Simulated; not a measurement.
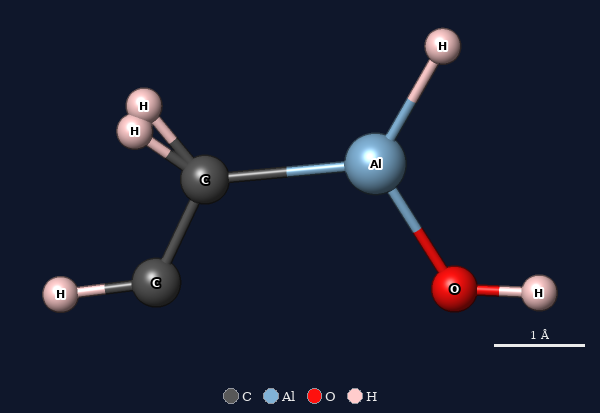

**Figure 1.** The structure (ball-and-stick view, seen at a tilt). Sticks mark near contacts. Bond lengths as drawn: Al–C 1.93 Å, Al–H 1.59 Å, Al–O 1.70 Å, C–C 1.34 Å, C–H 0.98 to 1.09 Å, H–H 0.30 Å and H–O 0.96 Å.

# C2H5AlO (charge +1): single-point calculation

System: C2H5AlO, charge +1, multiplicity 2.
Method: UKS B3LYP5/def2-mTZVPP.

Some settings of this run were made unusual or wrong on purpose. The geometry comes from this level: PBE0-D4/def2-TZVP.

Input:
```yaml
crystal:
  periodic: [false, false, false]
  atoms:
    - {symbol: C, position_ang: [0.318216, 1.290304, -0.964978]}
    - {symbol: C, position_ang: [0.618442, -0.007279, -0.866258]}
    - {symbol: Al, position_ang: [-0.090658, -1.080788, 0.576364]}
    - {symbol: O, position_ang: [-1.093560, -0.245953, 1.665220]}
    - {symbol: H, position_ang: [0.700101, 1.923609, -1.764149]}
    - {symbol: H, position_ang: [1.274971, -0.121310, -1.581961]}
    - {symbol: H, position_ang: [1.274971, -0.421310, -1.631961]}
    - {symbol: H, position_ang: [0.196282, -2.625434, 0.792556]}
    - {symbol: H, position_ang: [-1.505525, -0.662099, 2.419789]}
basis:
  gaussian: {orbitals: def2-mTZVPP}
total_charge: 1
magnetization: {spin_polarized: true, initial_magnetization: 1}
hamiltonian: {xc: {name: B3LYP5}}
output: {forces: true}
```

Machine: 2 threads of AMD EPYC, 180 GiB of memory available, shared host.

Launch command:
```bash
dft run in.yaml --threads 2 --pin off --events-out ev --progress --plain --max-ram 4352MiB
```

Log:
```
Functional definition: B3LYP5
  name "B3LYP5"
  cite "Stephens, Devlin, Chabalowski & Frisch, J. Phys. Chem. 98, 11623 (1994) doi:10.1021/j100096a001"
  cite "Becke, Phys. Rev. A 38, 3098 (1988) doi:10.1103/PhysRevA.38.3098"
  cite "Lee, Yang & Parr, Phys. Rev. B 37, 785 (1988) doi:10.1103/PhysRevB.37.785"
  cite "Vosko, Wilk & Nusair, Can. J. Phys. 58, 1200 (1980) doi:10.1139/p80-159"
  parameter a0 = 0.2
  parameter ax = 0.72
  parameter ac = 0.81
  exchange = (1 - a0 - ax)*slater_x + ax*b88_x + a0*exact_x
  correlation = (1 - ac)*vwn5_c + ac*lyp_c
1000 factors; integrals over basis functions are off by at most 1.7e-3 eV
mean field evaluation 1: about -10743.8486 eV, gradient 7.7e1 eV
mean field evaluation 2: about -10599.9887 eV, gradient 1.6e2 eV
mean field evaluation 4: about -10767.0964 eV, gradient 2.7e1 eV
mean field evaluation 8: about -10770.5782 eV, gradient 2.7e-1 eV
mean field evaluation 16: about -10770.6013 eV, gradient 2.1e-3 eV
mean field -10770.60133715 eV, -395.8122985645 hartree, gradient 4.3e-5 eV, S^2 0.759608; 0 other end points of the search recorded, 0 dependent functions left out
the calculation of the forces begins
reference -10770.60158463 eV, -395.8123076592 hartree; 19, 18 occupied and 90, 91 virtual orbitals, 1000 factors
Total energy: -10770.60158463 eV, -395.8123076592 hartree
Atom 0 at     0.318216     1.290304    -0.964978 Å, force     1.339185    -1.835426    -1.341856 eV/Å
Atom 1 at     0.618442    -0.007279    -0.866258 Å, force    -6.470349     3.728511     6.548300 eV/Å
Atom 2 at    -0.090658    -1.080788     0.576364 Å, force    -0.797331    -1.769068     1.864223 eV/Å
Atom 3 at    -1.093560    -0.245953     1.665220 Å, force     0.671030     0.352088    -1.096620 eV/Å
Atom 4 at     0.700101     1.923609    -1.764149 Å, force    -0.518282     0.946512     0.430280 eV/Å
Atom 5 at     1.274971    -0.121310    -1.581961 Å, force     5.156966   112.099058    13.394574 eV/Å
Atom 6 at     1.274971    -0.421310    -1.631961 Å, force     0.653493  -113.791091   -19.730775 eV/Å
Atom 7 at     0.196282    -2.625434     0.792556 Å, force     0.167005     0.394913    -0.395905 eV/Å
Atom 8 at    -1.505525    -0.662099     2.419789 Å, force    -0.201720    -0.125497     0.327779 eV/Å
Dipole moment:     0.757577     0.166243    -1.111062 e Å
```

What the run reported:

| quantity | value |
| --- | --- |
| outcome | converged |
| total energy | −10770.6016 eV |
| ⟨S²⟩ | 0.760 |
| SCF solution under orbital rotations | stable |
| largest force (length of the vector) | 115.491 eV/Å |
| wall time | 15 s (CPU time 17 s) |
| peak memory | 0.25 GiB |

A setting was made wrong on purpose: two atoms are placed far too close. The program still converged, but the numbers can't be taken as results for the intended system.
